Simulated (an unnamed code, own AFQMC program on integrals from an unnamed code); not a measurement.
**MnCH₂ (sextet): quantum Monte Carlo beside coupled cluster at distance Mn1–C2 = 2.728 Å, def2-SVP**

Aim: compute MnCH₂ (sextet) with auxiliary-field quantum Monte Carlo on the same integrals as coupled cluster, and set the energies side by side.

The runs use the unnamed code, Gaussian basis, and an in-house AFQMC program on its integrals; all values are calculated; def2-SVP, frozen cores.

Plan: PBE (unrestricted); r2SCAN (unrestricted); CCSD(T) on ROHF; PBE0 (unrestricted); B3LYP (unrestricted); CCSDT(Q) on ROHF; wB97M-V (unrestricted); B2PLYP (unrestricted); Phaseless AFQMC, CISD trial on ROHF; CCSD(T) on UHF; CCSDT(Q) on UHF; Phaseless AFQMC, CISD trial on UHF.

2 further runs of the same task are left out: 2 that didn't finish.

## 1. The system

The geometry derives from a PBE0/def2-TZVP stationary point (not a proven minimum). One bond is set to the value named and the two fragments are kept rigid.

4 atoms, charge 0, spin multiplicity 6.

Atoms are counted from 1 here; the program's logs count them from 0.

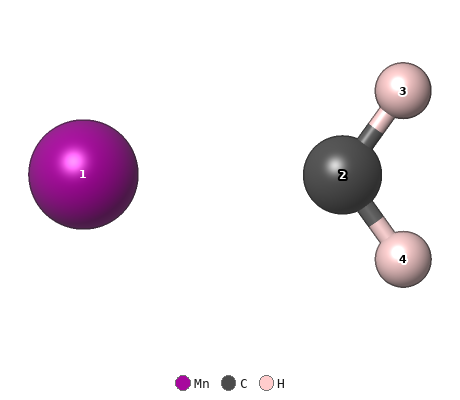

The geometry (manganese purple, carbon dark grey, hydrogen pink); atoms are numbered from 1 in the order of the file.

## 2. PBE (unrestricted)

Contents of in.yaml:

```yaml
crystal:
  periodic: [false, false, false]
  atoms:
    - {symbol: Mn, position_ang: [0.000000, 0.000000, 0.573509]}
    - {symbol: C, position_ang: [0.000000, 0.000000, -2.154491]}
    - {symbol: H, position_ang: [0.000000, 0.890458, -2.793096]}
    - {symbol: H, position_ang: [0.000000, -0.890458, -2.793096]}
basis:
  gaussian: {orbitals: def2-SVP}
magnetization: {spin_polarized: true, initial_magnetization: 5}
hamiltonian: {xc: {name: PBE}}
output: {orbitals: {seedname: orbitals}}
```

Started as:

```sh
> dft run in.yaml --threads 1 --pin off --events-out ev --progress --plain --max-ram 8192MiB --backend cpu
```

Standard output:

```text
Functional definition: PBE
  name "PBE"
  cite "Perdew, Burke & Ernzerhof, Phys. Rev. Lett. 77, 3865 (1996) doi:10.1103/PhysRevLett.77.3865"
  parent pbe
  parameter kappa = 0.804
  parameter beta = 0.06672455060314922
  exchange = pbe_x(kappa = kappa, mu = beta*pi^2/3)
  correlation = pbe_c(beta = beta)
701 factors; their error is unknown
mean field evaluation 1: about -32359.8776 eV, gradient 4.2e1 eV
mean field evaluation 2: about -32298.7559 eV, gradient 7.9e1 eV
mean field evaluation 4: about -32365.1275 eV, gradient 2.9e1 eV
mean field evaluation 8: about -32372.3944 eV, gradient 1.1e0 eV
mean field evaluation 16: about -32372.3837 eV, gradient 5.9e-4 eV
mean field evaluation 32: about -32141.0538 eV, gradient 6.5e1 eV
mean field evaluation 64: about -32353.8876 eV, gradient 4.0e1 eV
mean field evaluation 96: about -32368.1173 eV, gradient 2.0e1 eV
mean field evaluation 128: about -32371.8656 eV, gradient 2.0e0 eV
mean field evaluation 160: about -32366.5773 eV, gradient 2.3e1 eV
mean field evaluation 192: about -32371.1024 eV, gradient 7.0e0 eV
mean field evaluation 224: about -32370.1518 eV, gradient 1.8e0 eV
mean field evaluation 256: about -32372.3319 eV, gradient 2.0e0 eV
mean field evaluation 288: about -32370.7681 eV, gradient 6.4e-1 eV
mean field -32372.38373203 eV, -1189.6631593622 hartree, gradient 6.1e-6 eV, S^2 9.593707; 21 other end points of the search recorded, 0 dependent functions left out
reference -32372.38377923 eV, -1189.6631610969 hartree; 19, 14 occupied and 36, 41 virtual orbitals, 701 factors
Total energy: -32372.38377923 eV, -1189.6631610969 hartree
```

Wall time 18 s (1 thread of AMD EPYC 7R13 (Zen 3), shared host); peak memory 1.6 GiB.

From the report: ⟨S²⟩ of the determinant 9.594 (pure sextet: 8.75). The determinant is far from a pure spin state, so its energy mixes those of several spin states (harmless only where they are near-degenerate, as at dissociation).

## 3. r2SCAN (unrestricted)

Changes to in.yaml since step 2:

```diff
@@ -10,3 +10,2 @@
 magnetization: {spin_polarized: true, initial_magnetization: 5}
-hamiltonian: {xc: {name: PBE}}
-output: {orbitals: {seedname: orbitals}}
+hamiltonian: {xc: {name: r2SCAN}}
```

Launched as before.

Standard output, cut to the lines that bear on the results:

```text
Functional definition: r2SCAN
  name "r2SCAN"
  cite "Furness, Kaplan, Ning, Perdew & Sun, J. Phys. Chem. Lett. 11, 8208 (2020) doi:10.1021/acs.jpclett.0c02405"
  cite "Furness, Kaplan, Ning, Perdew & Sun, J. Phys. Chem. Lett. 11, 9248 (2020) doi:10.1021/acs.jpclett.0c03077"
  parent r2scan
[...]
701 factors; their error is unknown
[...]
mean field -32379.66610067 eV, -1189.9307814738 hartree, gradient 2.1e-5 eV, S^2 9.701361; 16 other end points of the search recorded, 0 dependent functions left out
reference -32379.66612219 eV, -1189.9307822645 hartree; 19, 14 occupied and 36, 41 virtual orbitals, 701 factors
Total energy: -32379.66612219 eV, -1189.9307822645 hartree
```

Wall time 32 s (1 thread of AMD EPYC 7R13 (Zen 3), shared host); peak memory 1.6 GiB.

From the report: ⟨S²⟩ of the determinant 9.701 (pure sextet: 8.75). The determinant is far from a pure spin state, so its energy mixes those of several spin states (harmless only where they are near-degenerate, as at dissociation).

## 4. CCSD(T) on ROHF

Changes to in.yaml since step 3:

```diff
@@ -9,3 +9,3 @@
   gaussian: {orbitals: def2-SVP}
-magnetization: {spin_polarized: true, initial_magnetization: 5}
-hamiltonian: {xc: {name: r2SCAN}}
+magnetization: {spin_polarized: false, initial_magnetization: 5}
+correlation: {method: ccsd_t, electrons: outside_noble_gas, hamiltonian_folder: ham}
```

Started as:

```sh
> dft run in.yaml --threads 1 --pin off --events-out ev --progress --plain --max-ram 24576MiB --backend cuda --devices 0, --max-vram 18GiB
```

Standard output, cut to the lines that bear on the results:

```text
Functional definition: HF
  name "HF"
  cite "Fock, Z. Phys. 61, 126 (1930) doi:10.1007/BF01340294"
  parent pbe
[...]
607 factors; integrals over basis functions are off by at most 3.9e-4 eV
[...]
mean field -32341.73502515 eV, -1188.5368401588 hartree, gradient 3.0e-6 eV, S^2 8.750000; 36 other end points of the search recorded, 0 dependent functions left out
[...]
determinant -32341.73502515 eV, -1188.5368401588 hartree, with singles and doubles -32347.85749503 eV, -1188.7618367770 hartree
determinant -32339.26249902 eV, -1188.4459764995 hartree, with singles and doubles -32346.55150951 eV, -1188.7138426945 hartree
determinant -32338.98485250 eV, -1188.4357731782 hartree, with singles and doubles -32345.97104442 eV, -1188.6925109957 hartree
determinant -32338.98460106 eV, -1188.4357639380 hartree, with singles and doubles -32345.95568004 eV, -1188.6919463653 hartree
[...]
determinant -32338.28519245 eV, -1188.4100611457 hartree, with singles and doubles -32344.74365802 eV, -1188.6474053776 hartree
determinant -32338.28333739 eV, -1188.4099929732 hartree, with singles and doubles -32344.93029864 eV, -1188.6542642938 hartree
determinant -32338.28318846 eV, -1188.4099875004 hartree, with singles and doubles -32344.93071760 eV, -1188.6542796903 hartree
unrestricted determinant -32343.37426349 eV, -1188.5970810569 hartree, S^2 9.7672
10 core orbitals not correlated: weight in the atoms' cores, before any rotation towards them, 1.000 or more for the frozen orbitals, at most 0.000 for the correlated occupied ones
reference -32341.73502515 eV, -1188.5368401588 hartree; 9, 4 occupied and 36, 41 virtual orbitals, 607 factors
second order -4.99255802 eV of doubles, -0.02764839 eV of singles
cycle   1  -6.12373406 eV  change   -1.3e-3 eV  update   3.2e-3
[...]
cycle  10  -6.12882090 eV  change    8.9e-7 eV  update   1.2e-5
perturbative correction -0.14836233 eV, -0.0054522151 hartree
Total energy: -32348.01220837 eV, -1188.7675223876 hartree
```

It took 65 s on 1 × NVIDIA H100 80GB HBM3 with 1 thread of AMD EPYC 7R13 (Zen 3), shared host; peak host memory 1.6 GiB.

From the report: correlation -6.2772 eV; T1 0.026; largest double amplitude 0.13.

This run also writes the integrals to the folder ham.

## 5. PBE0 (unrestricted)

Changes to in.yaml since step 4:

```diff
@@ -9,3 +9,4 @@
   gaussian: {orbitals: def2-SVP}
-magnetization: {spin_polarized: false, initial_magnetization: 5}
-correlation: {method: ccsd_t, electrons: outside_noble_gas, hamiltonian_folder: ham}
+magnetization: {spin_polarized: true, initial_magnetization: 5}
+hamiltonian: {xc: {name: PBE0}}
+output: {orbitals: {seedname: orbitals}}
```

Started as:

```sh
> dft run in.yaml --threads 1 --pin off --events-out ev --progress --plain --max-ram 8192MiB --backend cpu
```

Standard output, cut to the lines that bear on the results:

```text
Functional definition: PBE0
  name "PBE0"
  cite "Adamo & Barone, J. Chem. Phys. 110, 6158 (1999) doi:10.1063/1.478522"
  cite "Perdew, Burke & Ernzerhof, Phys. Rev. Lett. 77, 3865 (1996) doi:10.1103/PhysRevLett.77.3865"
  parent pbe
[...]
607 factors; integrals over basis functions are off by at most 3.9e-4 eV
[...]
mean field -32373.63720450 eV, -1189.7092236259 hartree, gradient 5.4e-6 eV, S^2 9.728597; 15 other end points of the search recorded, 0 dependent functions left out
reference -32373.63723897 eV, -1189.7092248928 hartree; 19, 14 occupied and 36, 41 virtual orbitals, 607 factors
Total energy: -32373.63723897 eV, -1189.7092248928 hartree
```

It took 17 s on 1 thread of AMD EPYC 7R13 (Zen 3), shared host; peak memory 1.6 GiB.

From the report: ⟨S²⟩ of the determinant 9.729 (pure sextet: 8.75). The determinant is far from a pure spin state, so its energy mixes those of several spin states (harmless only where they are near-degenerate, as at dissociation).

## 6. B3LYP (unrestricted)

Changes to in.yaml since step 5:

```diff
@@ -10,3 +10,2 @@
 magnetization: {spin_polarized: true, initial_magnetization: 5}
-hamiltonian: {xc: {name: PBE0}}
-output: {orbitals: {seedname: orbitals}}
+hamiltonian: {xc: {name: B3LYP}}
```

The command is unchanged.

Standard output, cut to the lines that bear on the results:

```text
Functional definition: B3LYP
  name "B3LYP"
  cite "Stephens, Devlin, Chabalowski & Frisch, J. Phys. Chem. 98, 11623 (1994) doi:10.1021/j100096a001"
  cite "Becke, Phys. Rev. A 38, 3098 (1988) doi:10.1103/PhysRevA.38.3098"
  cite "Lee, Yang & Parr, Phys. Rev. B 37, 785 (1988) doi:10.1103/PhysRevB.37.785"
  cite "Vosko, Wilk & Nusair, Can. J. Phys. 58, 1200 (1980) doi:10.1139/p80-159"
[...]
607 factors; integrals over basis functions are off by at most 3.9e-4 eV
[...]
mean field -32381.44496049 eV, -1189.9961533664 hartree, gradient 2.1e-6 eV, S^2 9.708011; 18 other end points of the search recorded, 0 dependent functions left out
reference -32381.44517418 eV, -1189.9961612194 hartree; 19, 14 occupied and 36, 41 virtual orbitals, 607 factors
Total energy: -32381.44517418 eV, -1189.9961612194 hartree
```

Wall time 19 s (1 thread of AMD EPYC 7R13 (Zen 3), shared host); peak memory 1.6 GiB.

From the report: ⟨S²⟩ of the determinant 9.708 (pure sextet: 8.75). The determinant is far from a pure spin state, so its energy mixes those of several spin states (harmless only where they are near-degenerate, as at dissociation).

## 7. CCSDT(Q) on ROHF

Changes to in.yaml since step 6:

```diff
@@ -9,3 +9,3 @@
   gaussian: {orbitals: def2-SVP}
-magnetization: {spin_polarized: true, initial_magnetization: 5}
-hamiltonian: {xc: {name: B3LYP}}
+magnetization: {spin_polarized: false, initial_magnetization: 5}
+correlation: {method: ccsdt_q, electrons: outside_noble_gas}
```

Started as:

```sh
> dft run in.yaml --threads 1 --pin off --events-out ev --progress --plain --max-ram 24576MiB --backend cuda --devices 0, --max-vram 18GiB
```

Standard output, cut to the lines that bear on the results:

```text
Functional definition: HF
  name "HF"
  cite "Fock, Z. Phys. 61, 126 (1930) doi:10.1007/BF01340294"
  parent pbe
[...]
1068 factors; integrals over basis functions are off by at most 1.6e-7 eV
[...]
mean field -32341.73508911 eV, -1188.5368425094 hartree, gradient 2.2e-6 eV, S^2 8.750000; 40 other end points of the search recorded, 0 dependent functions left out
[...]
determinant -32341.73508911 eV, -1188.5368425094 hartree, with singles and doubles -32347.85758536 eV, -1188.7618400967 hartree
determinant -32339.26261443 eV, -1188.4459807410 hartree, with singles and doubles -32346.55152796 eV, -1188.7138433725 hartree
determinant -32338.98497241 eV, -1188.4357775848 hartree, with singles and doubles -32345.97117666 eV, -1188.6925158556 hartree
determinant -32338.98472002 eV, -1188.4357683097 hartree, with singles and doubles -32345.95581904 eV, -1188.6919514732 hartree
[...]
determinant -32338.28531905 eV, -1188.4100657979 hartree, with singles and doubles -32344.74379217 eV, -1188.6474103075 hartree
determinant -32338.28343202 eV, -1188.4099964508 hartree, with singles and doubles -32344.93073875 eV, -1188.6542804675 hartree
determinant -32338.28328380 eV, -1188.4099910040 hartree, with singles and doubles -32344.93075288 eV, -1188.6542809868 hartree
unrestricted determinant -32343.37431733 eV, -1188.5970830354 hartree, S^2 9.7672
10 core orbitals not correlated: weight in the atoms' cores, before any rotation towards them, 1.000 or more for the frozen orbitals, at most 0.000 for the correlated occupied ones
reference -32341.73508911 eV, -1188.5368425094 hartree; 9, 4 occupied and 36, 41 virtual orbitals, 1068 factors
second order -4.99260284 eV of doubles, -0.02764854 eV of singles
cycle   1  -5.74965196 eV  change   -7.3e-1 eV  update   8.7e-2
[...]
cycle  36  -6.32230350 eV  change   -4.5e-7 eV  update   3.6e-7
perturbative correction -0.00816432 eV, -0.0003000332 hartree
Total energy: -32348.06555693 eV, -1188.7694829107 hartree
```

Run time: 74 s. Hardware: 1 × NVIDIA H100 80GB HBM3 with 1 thread of AMD EPYC 7R13 (Zen 3), shared host; peak host memory 1.6 GiB.

From the report: correlation -6.3305 eV; T1 0.026; largest double amplitude 0.14.

## 8. wB97M-V (unrestricted)

Changes to in.yaml since step 7:

```diff
@@ -9,3 +9,4 @@
   gaussian: {orbitals: def2-SVP}
-magnetization: {spin_polarized: false, initial_magnetization: 5}
-correlation: {method: ccsdt_q, electrons: outside_noble_gas}
+magnetization: {spin_polarized: true, initial_magnetization: 5}
+hamiltonian: {xc: {name: wB97M-V}}
+output: {orbitals: {seedname: orbitals}}
```

Started as:

```sh
> dft run in.yaml --threads 1 --pin off --events-out ev --progress --plain --max-ram 8192MiB --backend cpu
```

Standard output, cut to the lines that bear on the results:

```text
Functional definition: wB97M-V
  name "wB97M-V"
  cite "Mardirossian & Head-Gordon, J. Chem. Phys. 144, 214110 (2016) doi:10.1063/1.4952647"
  cite "Becke, J. Chem. Phys. 107, 8554 (1997) doi:10.1063/1.475007"
  cite "Vydrov & Van Voorhis, J. Chem. Phys. 133, 244103 (2010) doi:10.1063/1.3521275"
  # Of w^i u^j: cxij and so on, Table III.
[...]
  gx(w, u) = 1 - cx + cx01*u + cx10*w
  gss(w, u) = css00 + css04*u^4 + css10*w + css20*w^2 + css43*w^4*u^3
  gos(w, u) = cos00 + cos10*w + (cos20 + cos21*u)*w^2 + (cos60 + cos61*u)*w^6
[...]
      + integral(e_c_pw_mod_opposite_spin*gos(b97_w_opposite, b97_u_opposite)) + vv10(b, c)
607 factors; integrals over basis functions are off by at most 3.9e-4 eV
118 factors; integrals over basis functions are off by at most 1.1e-4 eV
[...]
mean field -32377.91212022 eV, -1189.8663238812 hartree, gradient 1.2e-5 eV, S^2 9.736181; 17 other end points of the search recorded, 0 dependent functions left out
reference -32377.91217078 eV, -1189.8663257390 hartree; 19, 14 occupied and 36, 41 virtual orbitals, 607 factors
Total energy: -32377.91217078 eV, -1189.8663257390 hartree
```

Wall time 80 s (1 thread of AMD EPYC 7R13 (Zen 3), shared host); peak memory 1.6 GiB.

From the report: ⟨S²⟩ of the determinant 9.736 (pure sextet: 8.75). The determinant is far from a pure spin state, so its energy mixes those of several spin states (harmless only where they are near-degenerate, as at dissociation).

## 9. B2PLYP (unrestricted)

Changes to in.yaml since step 8:

```diff
@@ -10,3 +10,3 @@
 magnetization: {spin_polarized: true, initial_magnetization: 5}
-hamiltonian: {xc: {name: wB97M-V}}
-output: {orbitals: {seedname: orbitals}}
+hamiltonian: {xc: {name: B2PLYP}}
+correlation: {electrons: outside_noble_gas}
```

The command is unchanged.

Standard output, cut to the lines that bear on the results:

```text
Functional definition: B2PLYP
  name "B2PLYP"
  cite "Grimme, J. Chem. Phys. 124, 034108 (2006) doi:10.1063/1.2148954"
  cite "Becke, Phys. Rev. A 38, 3098 (1988) doi:10.1103/PhysRevA.38.3098"
  cite "Lee, Yang & Parr, Phys. Rev. B 37, 785 (1988) doi:10.1103/PhysRevB.37.785"
[...]
607 factors; integrals over basis functions are off by at most 3.9e-4 eV
[...]
mean field -32370.05734437 eV, -1189.5776661928 hartree, gradient 1.2e-6 eV, S^2 9.748172; 19 other end points of the search recorded, 0 dependent functions left out
10 core orbitals not correlated: weight in the atoms' cores, before any rotation towards them, 1.000 or more for the frozen orbitals, at most 0.000 for the correlated occupied ones
reference -32370.05747869 eV, -1189.5776711289 hartree; 9, 4 occupied and 36, 41 virtual orbitals, 607 factors
second order -6.22368048 eV of doubles, -0.00000000 eV of singles
Total energy: -32371.73787242 eV, -1189.6394244595 hartree
```

Wall time 20 s (1 thread of AMD EPYC 7R13 (Zen 3), shared host); peak memory 1.6 GiB.

From the report: ⟨S²⟩ of the determinant 9.748 (pure sextet: 8.75). The determinant is far from a pure spin state, so its energy mixes those of several spin states (harmless only where they are near-degenerate, as at dissociation).

## 10. Phaseless AFQMC, CISD trial on ROHF

It reads the integrals that the CCSD(T) run on this determinant wrote.

Started as:

```sh
> afqmc ham --method phaseless --trial cisd --walkers 4000 --populations 20 --least-time 60 --time-step 0.005 --steps-per-block 50 --equilibration-blocks 40 --max-blocks 4000 --target-error 0.00043 --factor-cut 1e-05 --start spin_pure --seed 3130 --release-times 0.24,0.6,1.2,1.8,2.6 --release-step 0.04 --release-every 3 --taylor-order 6
```

Standard output:

```text
orbitals 45  electrons 9 4  factors 372 of 607
reference energy -1188.53684016 Eh
CCSD correlation -0.22523059 Eh in 18 cycles, weight of the determinant in the CISD state 0.8552
energy of the start -1188.762065 Eh
 block  time / (1/Eh)  mean weight  energy / Eh
     1     0.250  0.9997  -1188.759328
     2     0.500  1.0000  -1188.760735
     3     0.750  0.9999  -1188.762102
     4     1.000  0.9998  -1188.763137
     5     1.250  1.0001  -1188.763843
     6     1.500  0.9993  -1188.764352
     7     1.750  0.9998  -1188.765189
     8     2.000  0.9996  -1188.765541
     9     2.250  1.0002  -1188.765693
    10     2.500  0.9998  -1188.766329
    11     2.750  1.0001  -1188.766182
    13     3.250  1.0000  -1188.766664
    15     3.750  1.0003  -1188.767009
    17     4.250  0.9998  -1188.767411
    19     4.750  1.0000  -1188.767508
    21     5.250  1.0000  -1188.766746
    23     5.750  1.0000  -1188.767465
    25     6.250  0.9998  -1188.767169
    27     6.750  0.9998  -1188.767113
    29     7.250  1.0001  -1188.767786
    31     7.750  1.0001  -1188.767801
    33     8.250  1.0000  -1188.768436
    35     8.750  1.0003  -1188.768471
    37     9.250  1.0003  -1188.767962
    39     9.750  1.0000  -1188.768570
    41    10.250  0.9992  -1188.767720
    43    10.750  1.0004  -1188.768031
    45    11.250  1.0000  -1188.767828
    47    11.750  0.9996  -1188.768107
    49    12.250  0.9996  -1188.768865
    51    12.750  1.0002  -1188.769423
    53    13.250  1.0004  -1188.769975
    55    13.750  0.9997  -1188.769727
    57    14.250  1.0002  -1188.769409
    59    14.750  0.9999  -1188.769470
    61    15.250  1.0001  -1188.769025
    63    15.750  0.9999  -1188.768871
    65    16.250  1.0003  -1188.769382
    67    16.750  0.9995  -1188.769738
    69    17.250  1.0001  -1188.770200
    71    17.750  0.9997  -1188.768911
    73    18.250  1.0003  -1188.770201
    75    18.750  0.9998  -1188.769223
    77    19.250  0.9998  -1188.770245
    79    19.750  1.0002  -1188.770828
    81    20.250  1.0000  -1188.771364
    83    20.750  0.9998  -1188.771006
    85    21.250  0.9999  -1188.770909
    87    21.750  1.0000  -1188.769854
    89    22.250  0.9997  -1188.772279
error from the spread of 20 populations
released: time / (1/Eh)  energy / Eh  error  mean overlap
  0.24  -1188.769593  0.000167  0.9998
  0.60  -1188.769924  0.000196  0.9997
  1.20  -1188.769905  0.000303  0.9994
  1.80  -1188.769751  0.000317  0.9984
  2.60  -1188.769838  0.000502  0.9994
energy -1188.769616 +/- 0.000137 Eh
```

Energy -32348.0692 ± 0.0037 eV. The run doesn't count as converged. Caveats: constraint bias not in the error; halves of the run differ.

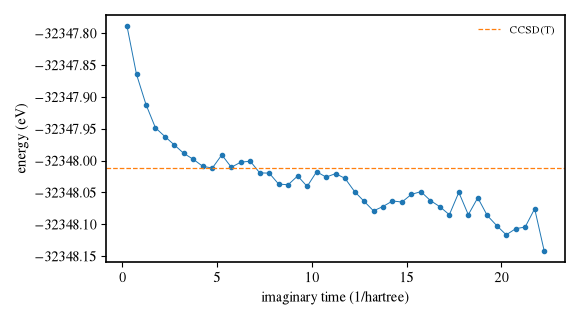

Block energies along the walk.

[end of part 1 of 2]
